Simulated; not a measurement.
# GeCl2 (triplet): one geometry, many settings at a displaced geometry (v1)

What do other methods and options give for GeCl2 (triplet) at this geometry, and how long do they take?

The runs use an electronic-structure code, Gaussian basis; the settings change from run to run.

29 further runs of the same task are left out: 2 for a known fault of the program, 13 that didn't finish, 14 set aside as unsound or not needed.

### Step 1. What is computed

The geometry is a PBE0/def2-TZVP stationary point (not a proven minimum) with its atoms shifted at random (size 0.040 Å). No spin-orbit coupling is included. The filled d shell of Ge may be among the frozen orbitals whatever the setting's name suggests; the logs give the count.

3 atoms, charge 0, spin multiplicity 3.

Atoms are counted from 1 here; the program's logs count them from 0.

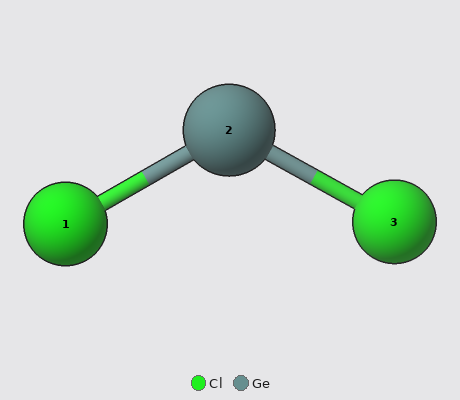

The geometry (chlorine green, germanium teal); atoms are numbered from 1 in the order of the file.

### Step 2. CASSCF(10,7)/STO-3G

File in.yaml:

```yaml
crystal:
  periodic: [false, false, false]
  atoms:
    - {symbol: Cl, position_ang: [-0.011219, -0.557436, 1.869975]}
    - {symbol: Ge, position_ang: [-0.012052, 0.523061, 0.007770]}
    - {symbol: Cl, position_ang: [0.035912, -0.514268, -1.885895]}
basis:
  gaussian: {orbitals: STO-3G}
magnetization: {spin_polarized: false, initial_magnetization: 2}
correlation: {active_space: {window: {electrons: 10, orbitals: 7}}}
output: {forces: true}
```

Launch:

```sh
$ dft run in.yaml --threads 1 --pin off --events-out ev --progress --plain --max-ram 2393MiB
```

The log of the run:

```text
Functional definition: HF
  name "HF"
  cite "Fock, Z. Phys. 61, 126 (1930) doi:10.1007/BF01340294"
  parent pbe
  exchange = exact_x
  correlation = 0
367 factors; integrals over basis functions are off by at most 8.8e-6 eV
mean field evaluation 1: about -80570.0572 eV, gradient 1.1e1 eV
mean field evaluation 2: about -80570.0834 eV, gradient 1.1e1 eV
mean field evaluation 4: about -80571.1771 eV, gradient 1.3e0 eV
mean field evaluation 8: about -80571.2037 eV, gradient 2.0e-6 eV
mean field -80571.20369076 eV, -2960.9371225122 hartree, gradient 5.8e-6 eV, S^2 2.000000; 0 other end points of the search recorded, 0 dependent functions left out
reference -80571.20369076 eV, -2960.9371225122 hartree; 34, 32 occupied and 2, 4 virtual orbitals, 367 factors
state -80571.60333278 eV, -2960.9518090852 hartree
the calculation of the forces begins
Total energy: -80571.60333278 eV, -2960.9518090852 hartree
Atom 0 at    -0.011219    -0.557436     1.869975 Å, force     0.004720    -0.024391    -0.324890 eV/Å
Atom 1 at    -0.012052     0.523061     0.007770 Å, force    -0.007118     0.182153     0.230689 eV/Å
Atom 2 at     0.035912    -0.514268    -1.885895 Å, force     0.002398    -0.157762     0.094200 eV/Å
Dipole moment:    -0.011888     0.558895    -0.068961 e Å
```

Wall time 2.5 s (1 thread of Arm Neoverse V2, shared host).

From the report: 441 determinants; active occupations 2.00, 2.00, 2.00, 1.98, 1.00, 1.00, 0.02.

### Step 3. MP2 on UHF/6-31G*

File in.yaml:

```yaml
crystal:
  periodic: [false, false, false]
  atoms:
    - {symbol: Cl, position_ang: [-0.011219, -0.557436, 1.869975]}
    - {symbol: Ge, position_ang: [-0.012052, 0.523061, 0.007770]}
    - {symbol: Cl, position_ang: [0.035912, -0.514268, -1.885895]}
basis:
  gaussian: {orbitals: "6-31G*"}
magnetization: {spin_polarized: true, initial_magnetization: 2}
correlation: {method: mp2, electrons: outside_noble_gas}
```

The command is unchanged.

The log of the run:

```text
Functional definition: HF
  name "HF"
  cite "Fock, Z. Phys. 61, 126 (1930) doi:10.1007/BF01340294"
  parent pbe
  exchange = exact_x
  correlation = 0
638 factors; integrals over basis functions are off by at most 4.8e-4 eV
mean field evaluation 1: about -81471.1706 eV, gradient 1.1e1 eV
mean field evaluation 2: about -81471.1915 eV, gradient 1.1e1 eV
mean field evaluation 4: about -81472.3797 eV, gradient 2.3e0 eV
mean field evaluation 8: about -81472.4862 eV, gradient 2.4e-1 eV
mean field -81472.48848023 eV, -2994.0587276124 hartree, gradient 8.7e-6 eV, S^2 2.010440; 0 other end points of the search recorded, 0 dependent functions left out
24 core orbitals not correlated: weight in the atoms' cores, before any rotation towards them, 0.999 or more for the frozen orbitals, at most 0.001 for the correlated occupied ones
reference -81472.48848023 eV, -2994.0587276124 hartree; 10, 8 occupied and 39, 41 virtual orbitals, 638 factors
second order -8.37832473 eV of doubles, -0.00000000 eV of singles
Total energy: -81480.86680496 eV, -2994.3666253672 hartree
```

Run time: 1.3 s. Hardware: 1 thread of Arm Neoverse V2, shared host.

From the report: ⟨S²⟩ of the determinant 2.010 (pure triplet: 2.00).

### Step 4. MP2 on ROHF/6-31G

File in.yaml:

```yaml
crystal:
  periodic: [false, false, false]
  atoms:
    - {symbol: Cl, position_ang: [-0.011219, -0.557436, 1.869975]}
    - {symbol: Ge, position_ang: [-0.012052, 0.523061, 0.007770]}
    - {symbol: Cl, position_ang: [0.035912, -0.514268, -1.885895]}
basis:
  gaussian: {orbitals: 6-31G, point_charges: [{charge: 0.50, position_ang: [3.363, 0.623, 0.426]}]}
magnetization: {spin_polarized: false, initial_magnetization: 2}
hamiltonian: {pseudopotentials: {relativity: scalar}}
correlation: {method: mp2, electrons: valence}
scf: {lower_state_search: light}
output: {forces: true}
```

Same command.

The log of the run:

```text
Functional definition: HF
  name "HF"
  cite "Fock, Z. Phys. 61, 126 (1930) doi:10.1007/BF01340294"
  parent pbe
  exchange = exact_x
  correlation = 0
538 factors; integrals over basis functions are off by at most 1.4e-4 eV
mean field evaluation 1: about -82009.1898 eV, gradient 1.2e1 eV
mean field evaluation 2: about -82009.2822 eV, gradient 1.3e1 eV
mean field evaluation 4: about -82010.3315 eV, gradient 2.2e0 eV
mean field evaluation 8: about -82010.3811 eV, gradient 3.0e-1 eV
mean field -82010.38366720 eV, -3013.8260111349 hartree, gradient 4.3e-6 eV, S^2 2.000000; 0 other end points of the search recorded, 0 dependent functions left out
mean field evaluation 16: about -82009.3775 eV, gradient 9.5e0 eV
19 core orbitals not correlated: weight in the atoms' cores, before any rotation towards them, 1.000 or more for the frozen orbitals, at most 0.000 for the correlated occupied ones
reference -82010.38366720 eV, -3013.8260111349 hartree; 15, 13 occupied and 21, 23 virtual orbitals, 538 factors
second order -7.33699705 eV of doubles, -0.03948327 eV of singles
the calculation of the forces begins
Total energy: -82017.76014752 eV, -3014.0970917868 hartree
Relativity: scalar
Atom 0 at    -0.011219    -0.557436     1.869975 Å, force     0.050411    -0.952772     1.608358 eV/Å
Atom 1 at    -0.012052     0.523061     0.007770 Å, force    -0.103870     1.805816    -0.152074 eV/Å
Atom 2 at     0.035912    -0.514268    -1.885895 Å, force     0.084887    -0.821799    -1.452825 eV/Å
Dipole moment:    -0.166813     0.325984    -0.019319 e Å
```

Run time: 2.2 s. Hardware: 1 thread of Arm Neoverse V2, shared host.

### Step 5. CCSD/cc-pVDZ

File in.yaml:

```yaml
crystal:
  periodic: [false, false, false]
  atoms:
    - {symbol: Cl, position_ang: [-0.011219, -0.557436, 1.869975]}
    - {symbol: Ge, position_ang: [-0.012052, 0.523061, 0.007770]}
    - {symbol: Cl, position_ang: [0.035912, -0.514268, -1.885895]}
basis:
  gaussian: {orbitals: cc-pVDZ}
magnetization: {spin_polarized: true, initial_magnetization: 2}
hamiltonian: {xc: {name: PBE0}}
correlation: {method: ccsd, electrons: outside_noble_gas}
accuracy: high
scf: {omitted_lower_state_checks: [cluster_reference]}
```

Launched as before.

The log of the run:

```text
Functional definition: PBE0
  name "PBE0"
  cite "Adamo & Barone, J. Chem. Phys. 110, 6158 (1999) doi:10.1063/1.478522"
  cite "Perdew, Burke & Ernzerhof, Phys. Rev. Lett. 77, 3865 (1996) doi:10.1103/PhysRevLett.77.3865"
  parent pbe
  parameter a = 0.25
  parameter kappa = 0.804
  parameter beta = 0.06672455060314922
  exchange = (1 - a)*pbe_x(kappa = kappa, mu = beta*pi^2/3) + a*exact_x
  correlation = pbe_c(beta = beta)
these checks for a lower state are left out or cut short: cluster_reference
1307 factors; integrals over basis functions are off by at most 4.4e-9 eV
mean field evaluation 1: about -81546.7671 eV, gradient 8.6e0 eV
mean field evaluation 2: about -81546.8342 eV, gradient 8.6e0 eV
mean field evaluation 4: about -81547.3304 eV, gradient 1.3e0 eV
mean field evaluation 8: about -81547.3468 eV, gradient 4.2e-2 eV
mean field evaluation 16: about -81547.3468 eV, gradient 2.3e-5 eV
mean field -81547.34679028 eV, -2996.8097197657 hartree, gradient 1.7e-8 eV, S^2 2.004022; 0 other end points of the search recorded, 0 dependent functions left out
24 core orbitals not correlated: weight in the atoms' cores, before any rotation towards them, 0.998 or more for the frozen orbitals, at most 0.001 for the correlated occupied ones
reference -81480.03842880 eV, -2994.3361831047 hartree; 10, 8 occupied and 29, 31 virtual orbitals, 1307 factors
second order -9.10225893 eV of doubles, -0.26548101 eV of singles
cycle   1  -9.66953607 eV  change   -3.1e-1 eV  update   7.4e-2
cycle   2  -9.84229411 eV  change   -1.7e-1 eV  update   2.5e-2
cycle   3  -9.90183068 eV  change   -6.0e-2 eV  update   9.2e-3
cycle   4  -9.90259021 eV  change   -7.6e-4 eV  update   2.9e-3
cycle   5  -9.90191785 eV  change    6.7e-4 eV  update   1.3e-3
cycle   6  -9.90199788 eV  change   -8.0e-5 eV  update   6.8e-4
cycle   7  -9.90212516 eV  change   -1.3e-4 eV  update   2.7e-4
cycle   8  -9.90220293 eV  change   -7.8e-5 eV  update   1.2e-4
cycle   9  -9.90220751 eV  change   -4.6e-6 eV  update   5.1e-5
cycle  10  -9.90220233 eV  change    5.2e-6 eV  update   2.3e-5
cycle  11  -9.90221088 eV  change   -8.6e-6 eV  update   6.6e-6
cycle  12  -9.90220917 eV  change    1.7e-6 eV  update   2.6e-6
cycle  13  -9.90220909 eV  change    7.4e-8 eV  update   7.9e-7
cycle  14  -9.90220836 eV  change    7.3e-7 eV  update   3.5e-7
cycle  15  -9.90220834 eV  change    2.8e-8 eV  update   1.5e-7
cycle  16  -9.90220831 eV  change    2.9e-8 eV  update   8.9e-8
cycle  17  -9.90220833 eV  change   -2.4e-8 eV  update   5.2e-8
cycle  18  -9.90220832 eV  change    7.9e-9 eV  update   3.5e-8
cycle  19  -9.90220832 eV  change    1.9e-9 eV  update   2.3e-8
cycle  20  -9.90220819 eV  change    1.3e-7 eV  update   8.1e-8
cycle  21  -9.90220822 eV  change   -2.4e-8 eV  update   2.5e-8
cycle  22  -9.90220821 eV  change    2.6e-9 eV  update   7.9e-9
cycle  23  -9.90220822 eV  change   -2.6e-9 eV  update   3.3e-9
cycle  24  -9.90220821 eV  change   6.0e-10 eV  update   1.3e-9
Total energy: -81489.94063702 eV, -2994.7000825447 hartree
Checks for a lower state left out: cluster_reference
```

Wall time 12 s (1 thread of Arm Neoverse V2, shared host); peak memory 0.29 GiB.

From the report: ⟨S²⟩ of the determinant 2.004 (pure triplet: 2.00); correlation -9.9022 eV; T1 0.015; largest double amplitude 0.03. The orbitals are Kohn-Sham ones, so correlation energy and T1 don't compare with those on Hartree-Fock orbitals.

### Step 6. CCSDT(Q) on ROHF/STO-3G

File in.yaml:

```yaml
crystal:
  periodic: [false, false, false]
  atoms:
    - {symbol: Cl, position_ang: [-0.011219, -0.557436, 1.869975]}
    - {symbol: Ge, position_ang: [-0.012052, 0.523061, 0.007770]}
    - {symbol: Cl, position_ang: [0.035912, -0.514268, -1.885895]}
basis:
  gaussian: {orbitals: STO-3G}
magnetization: {spin_polarized: false, initial_magnetization: 2}
correlation: {method: ccsdt_q, electrons: outside_noble_gas}
scf: {lower_state_search: full}
output: {forces: true}
```

Launched as before.

The log of the run:

```text
Functional definition: HF
  name "HF"
  cite "Fock, Z. Phys. 61, 126 (1930) doi:10.1007/BF01340294"
  parent pbe
  exchange = exact_x
  correlation = 0
542 factors; integrals over basis functions are off by at most 3.5e-8 eV
mean field evaluation 1: about -80570.0557 eV, gradient 1.1e1 eV
mean field evaluation 2: about -80570.0836 eV, gradient 1.1e1 eV
mean field evaluation 4: about -80571.1778 eV, gradient 1.3e0 eV
mean field evaluation 8: about -80571.2038 eV, gradient 1.9e-6 eV
mean field evaluation 16: about -80529.2617 eV, gradient 7.2e1 eV
mean field evaluation 32: about -80540.6242 eV, gradient 9.0e1 eV
mean field evaluation 64: about -80570.7630 eV, gradient 4.3e0 eV
mean field evaluation 96: about -80571.0984 eV, gradient 3.1e0 eV
mean field evaluation 128: about -80571.2038 eV, gradient 1.1e-5 eV
mean field -80571.20383690 eV, -2960.9371278824 hartree, gradient 5.9e-6 eV, S^2 2.000000; 8 other end points of the search recorded, 0 dependent functions left out
mean field evaluation 160: about -80570.0898 eV, gradient 8.6e0 eV
24 core orbitals not correlated, not the lowest: weight in the atoms' cores, before any rotation towards them, 0.978 or more for the frozen orbitals, at most 0.010 for the correlated occupied ones
reference -80571.20383690 eV, -2960.9371278824 hartree; 10, 8 occupied and 2, 4 virtual orbitals, 542 factors
second order -0.62079027 eV of doubles, -0.00684644 eV of singles
cycle   1  -0.76399359 eV  change   -1.4e-1 eV  update   5.4e-2
cycle   2  -0.87866631 eV  change   -1.1e-1 eV  update   2.4e-2
cycle   3  -0.91176110 eV  change   -3.3e-2 eV  update   1.2e-2
cycle   4  -0.91727443 eV  change   -5.5e-3 eV  update   4.5e-3
cycle   5  -0.91802797 eV  change   -7.5e-4 eV  update   2.2e-3
cycle   6  -0.91766399 eV  change    3.6e-4 eV  update   9.2e-4
cycle   7  -0.91755351 eV  change    1.1e-4 eV  update   3.1e-4
cycle   8  -0.91761332 eV  change   -6.0e-5 eV  update   1.4e-4
cycle   9  -0.91769700 eV  change   -8.4e-5 eV  update   4.8e-5
cycle  10  -0.91767291 eV  change    2.4e-5 eV  update   1.9e-5
cycle  11  -0.91766620 eV  change    6.7e-6 eV  update   8.1e-6
cycle  12  -0.91766732 eV  change   -1.1e-6 eV  update   2.9e-6
cycle  13  -0.91766841 eV  change   -1.1e-6 eV  update   1.4e-6
perturbative correction 0.00007784 eV, 0.0000028607 hartree
the calculation of the forces begins
Total energy: -80572.12142746 eV, -2960.9708487137 hartree
Atom 0 at    -0.011219    -0.557436     1.869975 Å, force     0.004463    -0.219116     0.042474 eV/Å
Atom 1 at    -0.012052     0.523061     0.007770 Å, force    -0.007520     0.381954    -0.094326 eV/Å
Atom 2 at     0.035912    -0.514268    -1.885895 Å, force     0.003057    -0.162837     0.051852 eV/Å
Dipole moment:    -0.011550     0.500276     0.009196 e Å
```

Run time: 11 s. Hardware: 1 thread of Arm Neoverse V2, shared host; peak memory 0.3 GiB.

From the report: correlation -0.9176 eV; T1 0.012; largest double amplitude 0.05.

### Step 7. BCCD(T) on ROHF/cc-pVDZ

File in.yaml:

```yaml
crystal:
  periodic: [false, false, false]
  atoms:
    - {symbol: Cl, position_ang: [-0.011219, -0.557436, 1.869975]}
    - {symbol: Ge, position_ang: [-0.012052, 0.523061, 0.007770]}
    - {symbol: Cl, position_ang: [0.035912, -0.514268, -1.885895]}
basis:
  gaussian: {orbitals: cc-pVDZ, fitting: {mean_field: def2-universal-jkfit}}
magnetization: {spin_polarized: false, initial_magnetization: 2}
correlation: {method: bccd_t, electrons: outside_noble_gas, diis_vectors: 12}
accuracy: high
scf: {lower_state_search: off}
output: {forces: true}
```

The command is unchanged.

The log of the run:

```text
Functional definition: HF
  name "HF"
  cite "Fock, Z. Phys. 61, 126 (1930) doi:10.1007/BF01340294"
  parent pbe
  exchange = exact_x
  correlation = 0
these checks for a lower state are left out or cut short: starts, cluster_reference, orbital_swaps, neighbouring_geometries, increment
522 factors; integrals over basis functions are off by at most 1.3e-2 eV
mean field evaluation 1: about -81479.3621 eV, gradient 1.3e1 eV
mean field evaluation 2: about -81480.1945 eV, gradient 7.3e0 eV
mean field evaluation 4: about -81480.5299 eV, gradient 5.9e-1 eV
mean field evaluation 8: about -81480.5362 eV, gradient 2.6e-8 eV
mean field -81480.53623526 eV, -2994.3544771546 hartree, gradient 2.6e-8 eV, S^2 2.000000; 0 other end points of the search recorded, 0 dependent functions left out
24 core orbitals not correlated: weight in the atoms' cores, before any rotation towards them, 0.999 or more for the frozen orbitals, at most 0.001 for the correlated occupied ones
reference -81480.53623526 eV, -2994.3544771546 hartree; 10, 8 occupied and 29, 31 virtual orbitals, 522 factors
second order -8.74481204 eV of doubles, -0.04566427 eV of singles
cycle   1  -9.37792569 eV  change   -5.9e-1 eV  update   7.2e-2
cycle   2  -9.57015733 eV  change   -1.9e-1 eV  update   2.7e-2
cycle   3  -9.61922503 eV  change   -4.9e-2 eV  update   1.8e-2
cycle   4  -9.60842104 eV  change    1.1e-2 eV  update   7.9e-3
cycle   5  -9.60546907 eV  change    3.0e-3 eV  update   3.7e-3
cycle   6  -9.60572630 eV  change   -2.6e-4 eV  update   1.6e-3
cycle   7  -9.60607747 eV  change   -3.5e-4 eV  update   6.0e-4
cycle   8  -9.60611573 eV  change   -3.8e-5 eV  update   2.2e-4
cycle   9  -9.60607502 eV  change    4.1e-5 eV  update   1.1e-4
cycle  10  -9.60605846 eV  change    1.7e-5 eV  update   3.6e-5
cycle  11  -9.60606225 eV  change   -3.8e-6 eV  update   1.4e-5
cycle  12  -9.60606241 eV  change   -1.6e-7 eV  update   4.9e-6
cycle  13  -9.60606205 eV  change    3.5e-7 eV  update   1.8e-6
cycle  14  -9.60606230 eV  change   -2.5e-7 eV  update   6.8e-7
cycle  15  -9.60606231 eV  change   -1.2e-8 eV  update   3.5e-7
cycle  16  -9.60606233 eV  change   -1.6e-8 eV  update   1.9e-7
cycle  17  -9.60606226 eV  change    6.5e-8 eV  update   1.1e-7
cycle  18  -9.60606225 eV  change    9.3e-9 eV  update   6.0e-8
cycle  19  -9.60606224 eV  change    1.8e-8 eV  update   3.4e-8
cycle  20  -9.60606224 eV  change   -7.8e-9 eV  update   2.1e-8
cycle  21  -9.60606233 eV  change   -8.4e-8 eV  update   6.2e-8
cycle  22  -9.60606234 eV  change   -1.2e-8 eV  update   1.7e-8
cycle  23  -9.60606234 eV  change   -1.6e-9 eV  update   4.8e-9
cycle  24  -9.60606234 eV  change  -6.8e-10 eV  update   2.0e-9
perturbative correction -0.25164142 eV, -0.0092476516 hartree
the calculation of the forces begins
Total energy: -81490.39393902 eV, -2994.7167410860 hartree
Atom 0 at    -0.011219    -0.557436     1.869975 Å, force     0.001697    -0.302490     0.407044 eV/Å
Atom 1 at    -0.012052     0.523061     0.007770 Å, force    -0.011328     0.543768    -0.085630 eV/Å
Atom 2 at     0.035912    -0.514268    -1.885895 Å, force     0.009631    -0.241278    -0.321414 eV/Å
Dipole moment:    -0.005623     0.241293     0.008490 e Å
Checks for a lower state left out: starts, cluster_reference, orbital_swaps, neighbouring_geometries, increment
```

Wall time 14 s (1 thread of Arm Neoverse V2, shared host).

From the report: correlation -9.8577 eV; largest double amplitude 0.03.

### Step 8. CCSD(T) on ROHF/cc-pVDZ

File in.yaml:

```yaml
crystal:
  periodic: [false, false, false]
  atoms:
    - {symbol: Cl, position_ang: [-0.011219, -0.557436, 1.869975]}
    - {symbol: Ge, position_ang: [-0.012052, 0.523061, 0.007770]}
    - {symbol: Cl, position_ang: [0.035912, -0.514268, -1.885895]}
basis:
  gaussian: {orbitals: cc-pVDZ}
magnetization: {spin_polarized: false, initial_magnetization: 2}
correlation: {method: ccsd_t, electrons: outside_noble_gas}
scf: {lower_state_search: off}
```

The command is unchanged.

The log of the run:

```text
Functional definition: HF
  name "HF"
  cite "Fock, Z. Phys. 61, 126 (1930) doi:10.1007/BF01340294"
  parent pbe
  exchange = exact_x
  correlation = 0
these checks for a lower state are left out or cut short: stability, starts, cluster_reference, orbital_swaps, neighbouring_geometries, increment
717 factors; integrals over basis functions are off by at most 5.6e-4 eV
mean field evaluation 1: about -81479.3545 eV, gradient 1.3e1 eV
mean field evaluation 2: about -81479.3623 eV, gradient 1.3e1 eV
mean field evaluation 4: about -81480.4739 eV, gradient 2.0e0 eV
mean field evaluation 8: about -81480.5390 eV, gradient 8.6e-4 eV
mean field -81480.53900480 eV, -2994.3545789333 hartree, gradient 3.8e-6 eV, S^2 2.000000; 0 other end points of the search recorded, 0 dependent functions left out
24 core orbitals not correlated: weight in the atoms' cores, before any rotation towards them, 0.999 or more for the frozen orbitals, at most 0.001 for the correlated occupied ones
reference -81480.53900480 eV, -2994.3545789333 hartree; 10, 8 occupied and 29, 31 virtual orbitals, 717 factors
second order -8.74456570 eV of doubles, -0.04566287 eV of singles
cycle   1  -9.35429750 eV  change   -5.6e-1 eV  update   7.2e-2
cycle   2  -9.56147426 eV  change   -2.1e-1 eV  update   2.7e-2
cycle   3  -9.61722596 eV  change   -5.6e-2 eV  update   1.6e-2
cycle   4  -9.61356704 eV  change    3.7e-3 eV  update   7.0e-3
cycle   5  -9.61427893 eV  change   -7.1e-4 eV  update   3.1e-3
cycle   6  -9.61522259 eV  change   -9.4e-4 eV  update   1.3e-3
cycle   7  -9.61556347 eV  change   -3.4e-4 eV  update   5.9e-4
cycle   8  -9.61556237 eV  change    1.1e-6 eV  update   2.0e-4
cycle   9  -9.61553348 eV  change    2.9e-5 eV  update   8.3e-5
cycle  10  -9.61552579 eV  change    7.7e-6 eV  update   2.8e-5
cycle  11  -9.61553156 eV  change   -5.8e-6 eV  update   1.1e-5
perturbative correction -0.23971833 eV, -0.0088094862 hartree
Total energy: -81490.39425469 eV, -2994.7167526869 hartree
Checks for a lower state left out: stability, starts, cluster_reference, orbital_swaps, neighbouring_geometries, increment
```

Wall time 1.8 s (1 thread of Arm Neoverse V2, shared host).

From the report: correlation -9.8552 eV; T1 0.021; largest double amplitude 0.03.

(Continued in part 2 of 2.)
